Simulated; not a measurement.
## Single-point calculation, with input and output: AlAs

System: AlAs (F-43m, 2 atoms in the cell).
Method: DFT PBE+D3(BJ), scalar-relativistic, plane waves, PAW, PAW set soft_1, no spin polarisation.

The structure derives from an entry of the Crystallography Open Database. Figures and captions count atoms from 1; the log counts them from 0 in places.

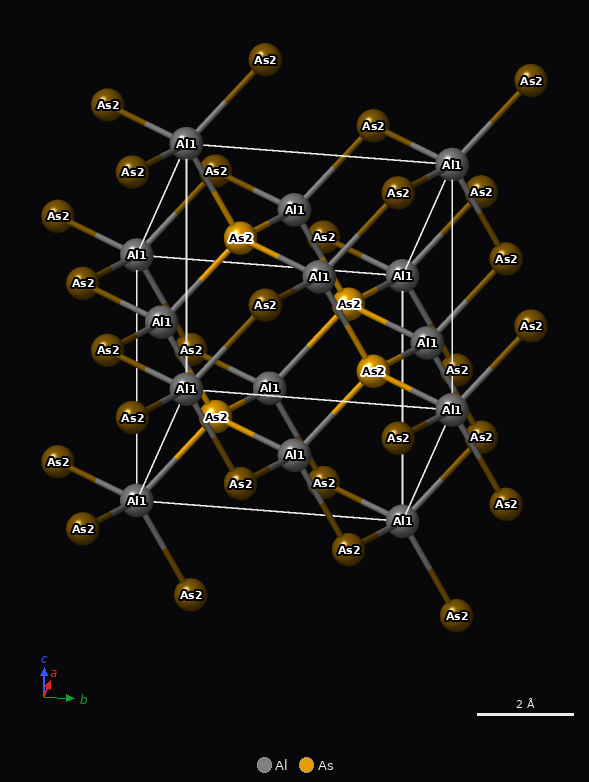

*The input geometry (ball-and-stick view of the cell 4 times as large as that of the calculation, set on its symmetry axes, seen at an oblique angle; neighbours outside the cell are drawn fainter; atoms are numbered from 1 in the order of the input). An atom can appear more than once, as a periodic image.*

**The input**
```yaml
crystal:
  lattice:
    - [0.0, 2.8304, 2.8304]
    - [2.8304, 0.0, 2.8304]
    - [2.8304, 2.8304, 0.0]
  atoms:
    - { symbol: Al, position: [0.0, 0.0, 0.0] }
    - { symbol: As, position: [0.75, 0.75, 0.75] }
basis:
  ecutwfc: 420
kpoints:
  mp_grid: { grid: [6, 6, 6] }
hamiltonian:
  xc: pbe
  pseudopotentials: { kind: paw, paw: { folder: soft_1 } }
  dispersion: d3bj
scf:
  occupations: { method: gaussian, width: 0.1 }
output:
  forces: true
  stress: true
  eigenvalues: true
```

Launched with:
```bash
dft run input.yaml --threads 1 --pin off --max-ram 3072MiB --backend cpu --events-out ev --progress --plain --runs-dir out
```

**Log**
```
Engine: dft, x86_64-unknown-linux-gnu
Pseudopotentials: kind: paw
Pseudopotential: Al, paw, valence charge 3, recommended cutoff 420 eV (normal), [file]
Pseudopotential: As, paw, valence charge 15, recommended cutoff 420 eV (normal), [file]
Functional definition: PBE
  parameter kappa = 0.804
  parameter beta = 0.06672455060314922
  exchange = pbe_x(kappa = kappa, mu = beta*pi^2/3)
  correlation = pbe_c(beta = beta)
Crystal: 2 atoms, lattice volume = 45.350 Å³
Basis set: ecut = 420 eV, 893 PW (Γ), exchange–correlation on 54×54×54 points (8 copies of the dense FFT grid, shifted against one another)
Bands: 13, of which v1, the nominal top of the filled ones, is band 9 counted from 1 (8 counted from 0)
Symmetry: 24 space group operations
Space group: F-43m (ITA 216), of the structure as read, at distance tolerance 3.6e-5 Å
k-points: 16 of 216 (time reversal used)
Non-local potential: Al, projectors of the file, l = 0: 2, l = 1: 2, l = 2: 1
Non-local potential: As, projectors of the file, l = 0: 2, l = 1: 2, l = 2: 3, l = 3: 1
PAW form: soft (Blöchl's): semilocal exchange-correlation on the pseudo side does not see the compensation charge
PAW one-centre angular grid: Al, 110 points (default); XC on 64 Gauss nodes
PAW one-centre angular grid: As, 590 points (default); XC on 64 Gauss nodes
Initial density: superposition of atomic densities (chi_scale 0.1, normalization cell, long waves kept (reshape's long-wave potential 0.00 eV rms))
Initial wavefunctions: pseudopotential atomic-orbital guess
Functional: x = pbe(κ = 0.804, μ = 0.2195149727645171), c = pbe(β = 0.06672455060314922)
SCF iter   1: F=—  HF=-5395.365128 eV  |F-HF|=—  |Δ(HF+E_count)|=         —  Δρ=3.67e-2  dr2=6.86e-1  ethr=3.10e-3  ⟨swp⟩=5.1  Hψ=1193  notcnv=0
preconditioner: auto → none  [insulator: Δε(μ)=1.808 eV  Ē_g=10.100 eV  σ=0.100 eV  W_gap=1.00  n_scr=14 (ndim 8)  ℏωp=15.6 eV  f_vac=0.000  D(μ)=0.00/eV (n_scr^D=0)  ε∞_Penn≈3.4]
SCF iter   2: F=—  HF=-5395.245800 eV  |F-HF|=—  |Δ(HF+E_count)|=   1.19e-1  Δρ=1.69e-2  dr2=9.56e-2  ethr=3.10e-3  ⟨swp⟩=2.1  Hψ=406  notcnv=0
SCF iter   3: F=—  HF=-5395.236830 eV  |F-HF|=—  |Δ(HF+E_count)|=   8.97e-3  Δρ=4.27e-3  dr2=9.50e-3  ethr=5.31e-4  ⟨swp⟩=3.0  Hψ=416  notcnv=0
SCF iter   4: F=—  HF=-5395.234065 eV  |F-HF|=—  |Δ(HF+E_count)|=   2.77e-3  Δρ=8.30e-4  dr2=1.63e-4  ethr=5.28e-5  ⟨swp⟩=2.0  Hψ=350  notcnv=0
SCF iter   5: F=—  HF=-5395.234114 eV  |F-HF|=—  |Δ(HF+E_count)|=   4.95e-5  Δρ=2.01e-4  dr2=7.22e-6  ethr=9.07e-7  ⟨swp⟩=2.5  Hψ=264  notcnv=0
SCF iter   6: F=—  HF=-5395.234140 eV  |F-HF|=—  |Δ(HF+E_count)|=   2.53e-5  Δρ=2.34e-5  dr2=1.25e-7  ethr=4.01e-8  ⟨swp⟩=2.2  Hψ=263  notcnv=0
SCF iter   7: F=-5395.234140 eV  HF=-5395.234140 eV  |F-HF|=8.28e-11  |Δ(HF+E_count)|=   1.86e-7  Δρ=1.80e-6  dr2=1.74e-9  ethr=5.56e-10  ⟨swp⟩=5.1  Hψ=987  notcnv=0
SCF 1 converged in 7 iterations: F = -5395.234140 eV  dr2 = 1.74e-9
  greatest PAW one-centre occupation: 0.999 electrons in one spin orbital (limit 2), on the As atom at site 1 (counted from 0), in its partial waves of l = 2
```

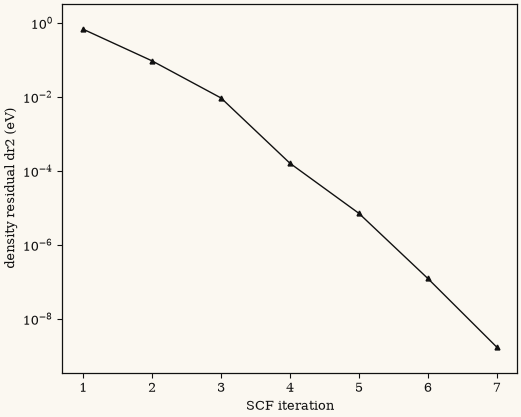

*Convergence of the self-consistent field: density residual dr2 against the SCF iteration.*

The residual falls at every step.

```
SCF converged after 7 iterations
Free energy (F): -5395.234140 eV
Harris-Foulkes:  -5395.234140 eV  (|F-HF|=8.28e-11)
Internal energy: -5395.234140 eV  (E = F + TS)
E sigma→0 (E₀):  -5395.234140 eV
Fermi energy:    6.835957 eV
--- Per-component energies (eV) ---
  E_band       = -270.862636
  E_kinetic    = 121.029869
  E_local      = -2380.035813  (includes V_loc(G=0)·N_el)
  E_nonlocal   = -383.160304
  E_hartree    = 1295.267868
  E_xc         = -108.382194
  E_vxc        = -103.297361  (∫ρ·V_xc dr)
  E_paw        = -2482.982994  (= ΣΔE_a)
  E_vpaw       = -115.932832  (= ΣTr[D̂ρ^β])
  E_aug_tail   = -0.000005  (compensation charges beyond the density's cutoff)
  E_ewald      = -1456.336059
  E_disp       = -0.634508  (pairwise vdW)
  E_smearing   = -0.000000  (= −TS)
  E_closure    = 0.000000  (closes the sum)
  Σ components = -5395.234140   (vs F -5395.234140, Δ=0.00e0)
--- Forces (eV/Å), atoms counted from 1 ---
  atom   1  Al    -0.00000000     0.00000000     0.00000000
  atom   2  As     0.00000000     0.00000000    -0.00000000
  max |Σ_I F_I| component: 1.79e-16 eV/Å
--- Stress (GPa, compression-positive) ---
        0.154682      -0.000000      -0.000000
       -0.000000       0.154682       0.000000
       -0.000000       0.000000       0.154682
  P = ⅓ Tr σ = 0.1547 GPa (1.547 kbar)
--- Band table (eV; the first three rows and the last of 16) ---
  k-point 0: bands = ["-28.2550", "-28.2550", "-28.2550", "-28.2448", "-28.2448", "-5.7466", "6.1150", "6.1150", "6.1150", "8.1705", "10.4150", "10.4150", "10.4150"]
  k-point 1: bands = ["-28.2550", "-28.2548", "-28.2548", "-28.2447", "-28.2447", "-5.4790", "4.0229", "5.8533", "5.8533", "8.9453", "10.8499", "10.8499", "11.3152"]
  k-point 2: bands = ["-28.2548", "-28.2544", "-28.2544", "-28.2446", "-28.2446", "-4.8022", "1.6315", "5.4546", "5.4546", "8.4900", "10.9857", "10.9857", "13.6178"]
  k-point 15: bands = ["-28.2552", "-28.2538", "-28.2532", "-28.2451", "-28.2441", "-3.7596", "0.9326", "3.1876", "3.4353", "9.2899", "10.2371", "13.2428", "13.9531"]
```

**Summary**

| quantity | value |
| --- | --- |
| outcome | converged |
| space group (tolerance 0.01 Å) | F-43m (216) |
| electrons treated | 18 |
| free energy | −5395.2341 eV |
| Fermi energy | 6.836 eV |
| gap on the k-point mesh | 1.44 eV |
| pressure | 0.15 GPa |
| largest force (length of the vector) | under 0.001 eV/Å |
| hardware | 1 thread of AMD EPYC (Zen 5), 128 GiB of memory available, shared host |
| wall time | 0.52 s |
| peak memory | 0.34 GiB |
